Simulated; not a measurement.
# λ, α²F and ρ(T) of MoP (P-6m2)

Question: is the lattice of MoP (P-6m2) stable, and if so, what are its coupling constant and resistivity?

Calculated with an electronic-structure code; DFT PBE, scalar-relativistic, plane waves, PAW.

Experimental background.

“Extremely high conductivity observed in the triple point topological metal MoP” (2019, pmc:6554310) reports for MoP, by specific heat (single crystal grown by chemical vapor transport): Sommerfeld coefficient γ (electronic specific heat coefficient) 2.37 mJ/(mol K²).

### 1. The starting structure

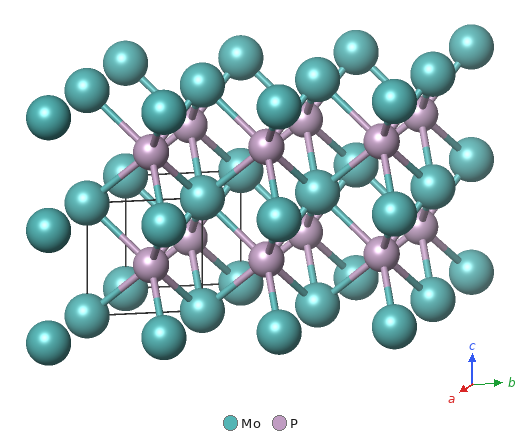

The starting structure, seen slightly off an axis (molybdenum teal, phosphorus pink). 2×3×2 cells are drawn. Bonds to atoms that aren't drawn are left out. Some periodic images of atoms are drawn too.

### 2. Relaxation

The structure is brought to rest under this functional.

Contents of input.yaml:

```yaml
crystal:
  lattice:
    - [3.223, 0.0, 0.0]
    - [-1.6115, 2.7911998764, 0.0]
    - [0.0, 0.0, 3.191]
  atoms:
    - { symbol: Mo, position: [0.0, 0.0, 0.0] }
    - { symbol: P, position: [0.3333333333, 0.6666666667, 0.5] }
kpoints:
  mp_grid: { grid: [12, 12, 10] }
hamiltonian:
  xc: pbe
scf:
  occupations: { method: gaussian, width: 0.1 }
output:
  forces: true
  stress: true
  eigenvalues: true
relax:
  adjacent_minimum: "off"
  f_tol: 0.005
  max_steps: 80
  cell: { stress_tol: 0.05 }
```

The run is started by

```
> dft run input.yaml --threads 4 --pin off --max-ram 10240MiB --backend cpu --events-out ev --progress --plain --runs-dir out
```

Numbers of over 12 decimals in the logs are rounded to 6 here.

What it wrote:

```text
Engine: dft, aarch64-unknown-linux-gnu
Pseudopotentials: kind: paw
Pseudopotential: Mo, paw, valence charge 14, recommended cutoff 420 eV (normal), Mo.paw
Pseudopotential: P, paw, valence charge 5, recommended cutoff 420 eV (normal), P.paw
Functional definition: PBE
  parameter kappa = 0.804
  parameter beta = 0.066725
  exchange = pbe_x(kappa = kappa, mu = beta*pi^2/3)
  correlation = pbe_c(beta = beta)
Crystal: 2 atoms, lattice volume = 28.706 Å³
Basis set: ecut = 420 eV, 551 PW (Γ), exchange–correlation on 48×48×48 points (8 copies of the dense FFT grid, shifted against one another)
Bands: 14, of which v1, the nominal top of the filled ones, is band 10 counted from 1 (9 counted from 0)
Symmetry: 12 space group operations
Space group: P-6m2 (ITA 187), of the structure as read, at distance tolerance 3.1e-5 Å
k-points: 114 of 1440 (time reversal used)
Non-local potential: Mo, projectors of the file, l = 0: 3, l = 1: 2, l = 2: 2, l = 3: 1
Non-local potential: P, projectors of the file, l = 0: 2, l = 1: 2, l = 2: 2
PAW form: soft (Blöchl's): semilocal exchange-correlation on the pseudo side does not see the compensation charge
PAW one-centre angular grid: Mo, 590 points (default); XC on 64 Gauss nodes
PAW one-centre angular grid: P, 110 points (default); XC on 64 Gauss nodes
Initial density: superposition of atomic densities (neutral atoms: chi_scale 0, normalization atom), corrected by the library's trained network
Initial wavefunctions: pseudopotential atomic-orbital guess
Functional: x = pbe(κ = 0.804, μ = 0.219515), c = pbe(β = 0.066725)
SCF iter   1: F=—  HF=-5713.062250 eV  |F-HF|=—  |Δ(HF+E_count)|=         —  Δρ=6.65e-3  dr2=4.91e-3  ethr=1.77e-3  ⟨swp⟩=5.1  Hψ=9343  notcnv=0
preconditioner: auto → none  [metal: Δε(μ)=0.054 eV  Ē_g=8.824 eV  σ=0.100 eV  W_gap=0.29  n_scr=8 (ndim 8)  ℏωp=23.0 eV  f_vac=0.000  D(μ)=0.87/eV (n_scr^D=8)  sad-step TF]
SCF iter   2: F=—  HF=-5713.063378 eV  |F-HF|=—  |Δ(HF+E_count)|=   1.13e-3  Δρ=3.93e-3  dr2=2.04e-3  ethr=2.59e-5  ⟨swp⟩=1.1  Hψ=2520  notcnv=0
SCF iter   3: F=—  HF=-5713.064031 eV  |F-HF|=—  |Δ(HF+E_count)|=   6.53e-4  Δρ=2.92e-4  dr2=1.55e-5  ethr=1.07e-5  ⟨swp⟩=2.1  Hψ=2172  notcnv=0
SCF iter   4: F=—  HF=-5713.064031 eV  |F-HF|=—  |Δ(HF+E_count)|=   2.77e-8  Δρ=6.39e-5  dr2=6.33e-7  ethr=8.16e-8  ⟨swp⟩=2.0  Hψ=2538  notcnv=0
iter 5 did not close the SCF: its close was put off for the readings that it lacked (scf_convergence_deferred on its scf_iter line)
SCF iter   5: F=-5713.064032 eV  HF=-5713.064032 eV  |F-HF|=3.02e-9  |Δ(HF+E_count)|=   2.36e-7  Δρ=1.26e-5  dr2=2.93e-8  ethr=3.33e-9  ⟨swp⟩=2.7  Hψ=2501  notcnv=0
SCF iter   6: F=-5713.064032 eV  HF=-5713.064032 eV  |F-HF|=1.47e-10  |Δ(HF+E_count)|=   1.02e-8  Δρ=2.11e-6  dr2=8.28e-10  ethr=1.54e-10  ⟨swp⟩=3.3  Hψ=5909  notcnv=0
SCF 1 converged in 6 iterations: F = -5713.064032 eV  dr2 = 8.28e-10
  greatest PAW one-centre occupation: 0.998 electrons in one spin orbital (limit 2), on the Mo atom at site 0 (counted from 0), in its partial waves of l = 0
relax step   1: F+E_penalty+E_count = -5713.06403156 eV  Δ(F+E_penalty+E_count) = +0.000e0 eV  max|allowed force component| = 9.252e-18 eV/Å  Δτ_max = 0.0000 Å  P = +2.650 GPa  Ω = 28.706 Å³  (6 SCF iters, dr2 threshold 1.00e-7 eV, accepted)
Crystal: 2 atoms, lattice volume = 29.205 Å³
Basis set: ecut = 420 eV, 599 PW (Γ), exchange–correlation on 48×48×48 points (8 copies of the dense FFT grid, shifted against one another)
Initial density: handed on by an earlier stage of this run
Initial wavefunctions: those handed on with the density
iter 1 solved again at ethr=3.52e-6 eV; its pass at ethr=3.10e-3 eV (dr2=6.70e-4 eV) is discarded
SCF iter   1: F=—  HF=-5713.065852 eV  |F-HF|=—  |Δ(HF+E_count)|=         —  Δρ=1.63e-3  dr2=7.41e-4  ethr=3.52e-6  ⟨swp⟩=2.0  Hψ=11277  notcnv=0
preconditioner: auto → none  [metal: Δε(μ)=0.050 eV  Ē_g=8.704 eV  σ=0.100 eV  W_gap=0.27  n_scr=8 (ndim 8)  ℏωp=22.8 eV  f_vac=0.000  D(μ)=0.94/eV (n_scr^D=8)]
SCF iter   2: F=—  HF=-5713.065689 eV  |F-HF|=—  |Δ(HF+E_count)|=   1.64e-4  Δρ=7.01e-4  dr2=9.96e-5  ethr=3.52e-6  ⟨swp⟩=2.2  Hψ=2229  notcnv=0
SCF iter   3: F=—  HF=-5713.065684 eV  |F-HF|=—  |Δ(HF+E_count)|=   4.37e-6  Δρ=1.75e-4  dr2=5.01e-6  ethr=5.24e-7  ⟨swp⟩=1.6  Hψ=1950  notcnv=0
iter 4 did not close the SCF: its close was put off for the readings that it lacked (scf_convergence_deferred on its scf_iter line)
SCF iter   4: F=-5713.065685 eV  HF=-5713.065685 eV  |F-HF|=1.14e-8  |Δ(HF+E_count)|=   5.62e-7  Δρ=1.49e-5  dr2=2.64e-8  ethr=2.64e-8  ⟨swp⟩=2.1  Hψ=2166  notcnv=0
iter 5 did not close the SCF: its close was put off for the readings that it lacked (scf_convergence_deferred on its scf_iter line)
SCF iter   5: F=-5713.065685 eV  HF=-5713.065685 eV  |F-HF|=2.36e-10  |Δ(HF+E_count)|=   2.10e-8  Δρ=2.31e-6  dr2=5.56e-10  ethr=1.39e-10  ⟨swp⟩=2.3  Hψ=2492  notcnv=0
SCF iter   6: F=-5713.065685 eV  HF=-5713.065685 eV  |F-HF|=3.27e-11  |Δ(HF+E_count)|=  4.29e-10  Δρ=4.06e-7  dr2=4.09e-11  ethr=2.93e-12  ⟨swp⟩=1.0  Hψ=4707  notcnv=0
SCF 2 converged in 6 iterations: F = -5713.065685 eV  dr2 = 4.09e-11
relax step   2: F+E_penalty+E_count = -5713.06568505 eV  Δ(F+E_penalty+E_count) = -1.653e-3 eV  max|allowed force component| = 2.776e-17 eV/Å  Δτ_max = 0.0000 Å  P = -0.753 GPa  Ω = 29.205 Å³  energy of the carried Pulay correction = -1.180e-4 eV  (6 SCF iters, dr2 threshold 2.00e-7 eV, accepted)
Crystal: 2 atoms, lattice volume = 29.064 Å³
Basis set: ecut = 420 eV, 575 PW (Γ), exchange–correlation on 48×48×48 points (8 copies of the dense FFT grid, shifted against one another)
iter 1 solved again at ethr=8.21e-7 eV; its pass at ethr=3.10e-3 eV (dr2=1.56e-4 eV) is discarded
SCF iter   1: F=—  HF=-5713.067077 eV  |F-HF|=—  |Δ(HF+E_count)|=         —  Δρ=8.14e-4  dr2=1.71e-4  ethr=8.21e-7  ⟨swp⟩=2.6  Hψ=10638  notcnv=0
preconditioner: auto → none  [metal: Δε(μ)=0.056 eV  Ē_g=8.735 eV  σ=0.100 eV  W_gap=0.31  n_scr=8 (ndim 8)  ℏωp=22.8 eV  f_vac=0.000  D(μ)=0.91/eV (n_scr^D=8)]
SCF iter   2: F=—  HF=-5713.067027 eV  |F-HF|=—  |Δ(HF+E_count)|=   4.96e-5  Δρ=3.17e-4  dr2=1.55e-5  ethr=8.21e-7  ⟨swp⟩=2.4  Hψ=2345  notcnv=0
SCF iter   3: F=—  HF=-5713.067027 eV  |F-HF|=—  |Δ(HF+E_count)|=   5.84e-7  Δρ=9.38e-5  dr2=1.17e-6  ethr=8.13e-8  ⟨swp⟩=1.1  Hψ=1664  notcnv=0
iter 4 did not close the SCF: its close was put off for the readings that it lacked (scf_convergence_deferred on its scf_iter line)
SCF iter   4: F=-5713.067027 eV  HF=-5713.067027 eV  |F-HF|=7.57e-10  |Δ(HF+E_count)|=   1.38e-7  Δρ=6.00e-6  dr2=4.38e-9  ethr=6.14e-9  ⟨swp⟩=1.5  Hψ=1884  notcnv=0
iter 5 did not close the SCF: its close was put off for the readings that it lacked (scf_convergence_deferred on its scf_iter line)
SCF iter   5: F=-5713.067027 eV  HF=-5713.067027 eV  |F-HF|=9.09e-13  |Δ(HF+E_count)|=   2.97e-9  Δρ=7.99e-7  dr2=8.93e-11  ethr=2.31e-11  ⟨swp⟩=2.1  Hψ=2550  notcnv=0
SCF iter   6: F=-5713.067027 eV  HF=-5713.067027 eV  |F-HF|=3.64e-12  |Δ(HF+E_count)|=  1.91e-11  Δρ=1.20e-7  dr2=1.50e-12  ethr=1.00e-12  ⟨swp⟩=1.0  Hψ=4302  notcnv=0
SCF 3 converged in 6 iterations: F = -5713.067027 eV  dr2 = 1.50e-12
relax step   3: F+E_penalty+E_count = -5713.06702687 eV  Δ(F+E_penalty+E_count) = -1.342e-3 eV  max|allowed force component| = 9.252e-17 eV/Å  Δτ_max = 0.0000 Å  P = +0.008 GPa  Ω = 29.064 Å³  energy of the carried Pulay correction = -8.704e-5 eV  (6 SCF iters, dr2 threshold 2.00e-7 eV, accepted)
[...]
relax step   4: F+E_penalty+E_count = -5713.06702873 eV  Δ(F+E_penalty+E_count) = -1.856e-6 eV  max|allowed force component| = 9.252e-18 eV/Å  Δτ_max = 0.0000 Å  P = +0.004 GPa  Ω = 29.063 Å³  energy of the carried Pulay correction = -8.695e-5 eV  (7 SCF iters, dr2 threshold 1.18e-8 eV, accepted)
Initial wavefunctions: pseudopotential atomic-orbital guess (no wavefunctions were taken with the density)
iter 1 solved again at ethr=2.17e-8 eV; its pass at ethr=3.10e-3 eV (dr2=4.13e-6 eV) is discarded
SCF iter   1: F=—  HF=-5713.067115 eV  |F-HF|=—  |Δ(HF+E_count)|=         —  Δρ=6.46e-5  dr2=4.23e-8  ethr=2.17e-8  ⟨swp⟩=3.1  Hψ=14170  notcnv=0
SCF iter   2: F=—  HF=-5713.067117 eV  |F-HF|=—  |Δ(HF+E_count)|=   1.83e-6  Δρ=3.21e-5  dr2=9.54e-9  ethr=2.23e-10  ⟨swp⟩=1.8  Hψ=2072  notcnv=0
SCF iter   3: F=—  HF=-5713.067117 eV  |F-HF|=—  |Δ(HF+E_count)|=   8.07e-7  Δρ=1.61e-6  dr2=1.46e-10  ethr=5.02e-11  ⟨swp⟩=2.0  Hψ=2677  notcnv=0
iter 4 did not close the SCF: its close was put off for the readings that it lacked (scf_convergence_deferred on its scf_iter line)
SCF iter   4: F=-5713.067117 eV  HF=-5713.067117 eV  |F-HF|=3.46e-11  |Δ(HF+E_count)|=   1.76e-9  Δρ=2.72e-7  dr2=5.29e-12  ethr=1.00e-12  ⟨swp⟩=2.9  Hψ=2652  notcnv=0
iter 5 did not close the SCF: its close was put off for the readings that it lacked (scf_convergence_deferred on its scf_iter line)
SCF iter   5: F=-5713.067117 eV  HF=-5713.067117 eV  |F-HF|=2.73e-12  |Δ(HF+E_count)|=  3.73e-11  Δρ=2.11e-8  dr2=8.88e-14  ethr=1.00e-12  ⟨swp⟩=1.0  Hψ=1596  notcnv=0
iter 6 did not close the SCF: its close was put off for the readings that it lacked (scf_convergence_deferred on its scf_iter line)
SCF iter   6: F=-5713.067117 eV  HF=-5713.067117 eV  |F-HF|=9.09e-13  |Δ(HF+E_count)|=  1.82e-12  Δρ=4.21e-9  dr2=2.96e-15  ethr=1.00e-12  ⟨swp⟩=1.0  Hψ=1596  notcnv=0
iter 7 did not close the SCF: its close was put off for the readings that it lacked (scf_convergence_deferred on its scf_iter line)
SCF iter   7: F=-5713.067117 eV  HF=-5713.067117 eV  |F-HF|=0.00e0  |Δ(HF+E_count)|=  9.09e-13  Δρ=1.05e-9  dr2=1.76e-16  ethr=1.00e-12  ⟨swp⟩=1.0  Hψ=1596  notcnv=0
SCF iter   8: F=-5713.067117 eV  HF=-5713.067117 eV  |F-HF|=0.00e0  |Δ(HF+E_count)|=  1.82e-12  Δρ=2.25e-10  dr2=4.42e-18  ethr=1.00e-12  ⟨swp⟩=2.0  Hψ=4054  notcnv=0
SCF 5 converged in 8 iterations: F = -5713.067117 eV  dr2 = 4.42e-18
relax step   5: F+E_penalty+E_count = -5713.06711739 eV  Δ(F+E_penalty+E_count) = -8.866e-5 eV  max|allowed force component| = 9.252e-18 eV/Å  Δτ_max = 0.0000 Å  P = +0.005 GPa  Ω = 29.063 Å³  stress off target by 6.06e-3 GPa  SCF on the basis re-selected at this cell (its energy is not comparable with the rows above)  (8 SCF iters)
basis re-selected at this cell: Δ(F+E_penalty+E_count) = -8.866e-5 eV, ΔP = +0.001 GPa vs the last step (what re-selecting the basis moved, of the pressure what is left beyond the Pulay correction that the steps carried, after the strain that the cell walked since its last selection, with what the two solves' SCF thresholds leave and, on support functions, any second-order correction that the steps lacked; it is no m [...]
SCF converged after 8 iterations
Free energy (F): -5713.067117 eV
Harris-Foulkes:  -5713.067117 eV  (|F-HF|=0.00e0)
Internal energy: -5713.062599 eV  (E = F + TS)
E sigma→0 (E₀):  -5713.064858 eV
Entropy (-TS):   -0.004518 eV (-2.259 meV/atom)
Fermi energy:    17.009824 eV
--- Per-component energies (eV) ---
  E_band       = -66.980899
  E_kinetic    = 516.632650
  E_local      = -1034.952475  (includes V_loc(G=0)·N_el)
  E_nonlocal   = 176.234727
  E_hartree    = 359.801883
  E_xc         = -247.240984
  E_vxc        = -292.867080  (∫ρ·V_xc dr)
  E_paw        = -3770.779412  (= ΣΔE_a)
  E_vpaw       = -151.632540  (= ΣTr[D̂ρ^β])
  E_aug_tail   = 0.000053  (compensation charges beyond the density's cutoff)
  E_ewald      = -1712.759042
  E_smearing   = -0.004518  (= −TS)
  E_closure    = 0.000000  (closes the sum)
  Σ components = -5713.067117   (vs F -5713.067117, Δ=0.00e0)
--- Forces (eV/Å), atoms counted from 1 ---
  atom   1  Mo    -0.00000000     0.00000000    -0.00000000
  atom   2  P     -0.00000000     0.00000000    -0.00000000
  max |Σ_I F_I| component: 1.67e-16 eV/Å
--- Stress (GPa, compression-positive) ---
        0.004777       0.000000      -0.000000
        0.000000       0.004777      -0.000000
       -0.000000      -0.000000       0.006058
  P = ⅓ Tr σ = 0.0052 GPa (0.052 kbar)
--- Band table (eV; the first three rows and the last of 114) ---
  k-point 0: bands = [... 6 lower, 13.7190, 13.7190, 16.3383, 17.2788, 17.2788, 21.0764, 21.0764, 22.4790]
  k-point 1: bands = [... 6 lower, 13.7943, 13.7943, 16.2712, 16.8864, 16.8864, 21.3655, 21.3655, 22.6195]
  k-point 2: bands = [... 6 lower, 13.9974, 13.9974, 16.1441, 16.1441, 16.4468, 21.4548, 21.4548, 22.9900]
  k-point 113: bands = [... 6 lower, 11.3416, 13.7912, 15.7286, 18.5350, 20.2108, 21.1338, 21.2507, 21.8896]
--- Relaxed structure (4 steps of the walk, 4 accepted, 1 SCFs on fresh bases) ---
  F+E_penalty+E_count = -5713.06711739 eV   max|allowed force component| = 9.252e-18 eV/Å   (the final SCF, on the basis selected at the relaxed cell)
  cell:  # Å, volume = 29.0630 Å³
    - [3.241344, 0.0, 0.0]
    - [-1.620672, 2.807086, 0.0]
    - [0.0, 0.0, 3.194182]
  atoms:
    - { symbol: Mo, position: [0, -3.700743415524894e-17, 0.0] }
    - { symbol: P, position: [0.333333, 0.666667, 0.500000] }
```

Run time: 5.6 s. Hardware: 4 threads of Arm Neoverse V2, shared host; peak memory 0.38 GiB; 21 s of CPU time.

Step by step:

```csv
step,energy less that of the first step (eV),largest force component (eV/Å),pressure (GPa),volume (Å³)
1,0.0000,0.0000,2.65,28.71
2,-0.0017,0.0000,-0.75,29.20
3,-0.0030,0.0000,0.01,29.06
4,-0.0030,0.0000,0.00,29.06
5*,-0.0031,0.0000,0.01,29.06
```

Relaxation steps marked * repeat the geometry before them on a plane-wave basis chosen anew for their cell, so energy and pressure can jump there.

The run keeps the 12 symmetry operations that it works with, so distortions that break them were not tested.

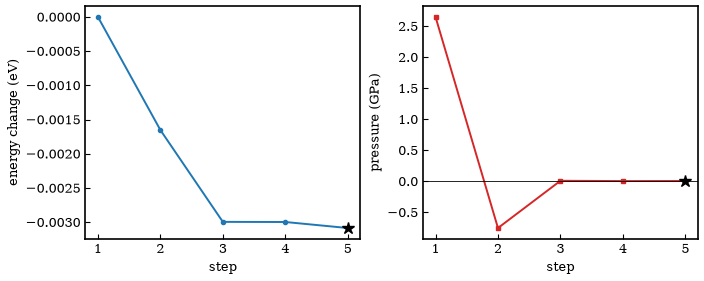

Energy and pressure along the relaxation. Stars mark steps on a basis chosen anew.

```csv
"conventional cell, symmetrised",before,after,change
a (Å),3.223,3.241,+0.6 %
b (Å),3.223,3.241,+0.6 %
c (Å),3.191,3.194,+0.1 %
volume (Å³/atom),14.35,14.53,+1.2 %
```

Final coordinates:

```xyz
2
Lattice="3.2413 0.0000 0.0000 -1.6207 2.8071 0.0000 0.0000 0.0000 3.1942" Properties=species:S:1:pos:R:3 pbc="T T T"
Mo    0.0000    0.0000    0.0000
P     0.0000    1.8714    1.5971
```

This step gave:

| Item | Value |
| --- | --- |
| pressure | 0.005204 GPa |
| volume per atom | 14.53 Å³ |
| metallic on mesh | yes |
| gap on the k-mesh | 0 eV |

The largest force is now zero by symmetry and the largest stress component 0.0061 GPa.

### 3. Relaxing tightly for phonons

No force is left; the cell is relaxed once more with another smearing and tight thresholds.

input.yaml, the sections that differ from step 2:

```yaml
crystal:
  lattice:
    - [3.2413437326, 0.0, 0.0]
    - [-1.6206718663, 2.8070860149, 0.0]
    - [0.0, 0.0, 3.1941816377]
  atoms:
    - { symbol: Mo, position: [0.0, 0.0, 0.0] }
    - { symbol: P, position: [0.3333333333, 0.6666666667, 0.5] }
scf:
  occupations: { method: methfessel_paxton, width: 0.2 }
relax:
  adjacent_minimum: "off"
  f_tol: 0.001
  max_steps: 60
  cell: { stress_tol: 0.01 }
# kpoints, hamiltonian, output: as in step 2
```

What it wrote:

```text
[the first part of the log is left out]
  E_hartree    = 359.782307
  E_xc         = -247.243227
  E_vxc        = -292.870137  (∫ρ·V_xc dr)
  E_paw        = -3770.779613  (= ΣΔE_a)
  E_vpaw       = -151.632988  (= ΣTr[D̂ρ^β])
  E_aug_tail   = 0.000053  (compensation charges beyond the density's cutoff)
  E_ewald      = -1712.815819
  E_smearing   = -0.000286  (= −TS)
  E_closure    = 0.000000  (closes the sum)
  Σ components = -5713.064883   (vs F -5713.064883, Δ=0.00e0)
[...]
--- Stress (GPa, compression-positive) ---
        0.006767       0.000000       0.000000
        0.000000       0.006767      -0.000000
        0.000000      -0.000000       0.000353
  P = ⅓ Tr σ = 0.0046 GPa (0.046 kbar)
--- Band table (eV; the first three rows and the last of 114) ---
[...]
--- Relaxed structure (2 steps of the walk, 2 accepted, 1 SCFs on fresh bases) ---
[...]
cell:  # Å, volume = 29.0602 Å³
    - [3.241187, 0, 0]
    - [-1.620594, 2.806950, 0]
    - [0, 0, 3.194183]
  atoms:
    - { symbol: Mo, position: [0, -3.700743415524895e-17, 0] }
    - { symbol: P, position: [0.333333, 0.666667, 0.5] }
```

Run time: 3.2 s. Hardware: 4 threads; peak memory 0.38 GiB; 12 s of CPU time.

Little changed from the start: no atom moved by 0.005 Å and no cell edge by 0.1 %.

Numbers from this step:

```yaml
pressure: 0.004629 GPa
```

The largest force is now zero by symmetry and the largest stress component 0.0068 GPa, small enough for phonons.

(Continued in part 2 of 3.)

[Logs are printed without paths, hosts, clocks, repeated set-up lines and the standing remarks that a program may print on its own settings, such as how far it seeks lower states.]

[Hosts, paths, dates, database ids (printed as entryN), source tags and the programs' standing remarks are cut or masked in the printed files.]
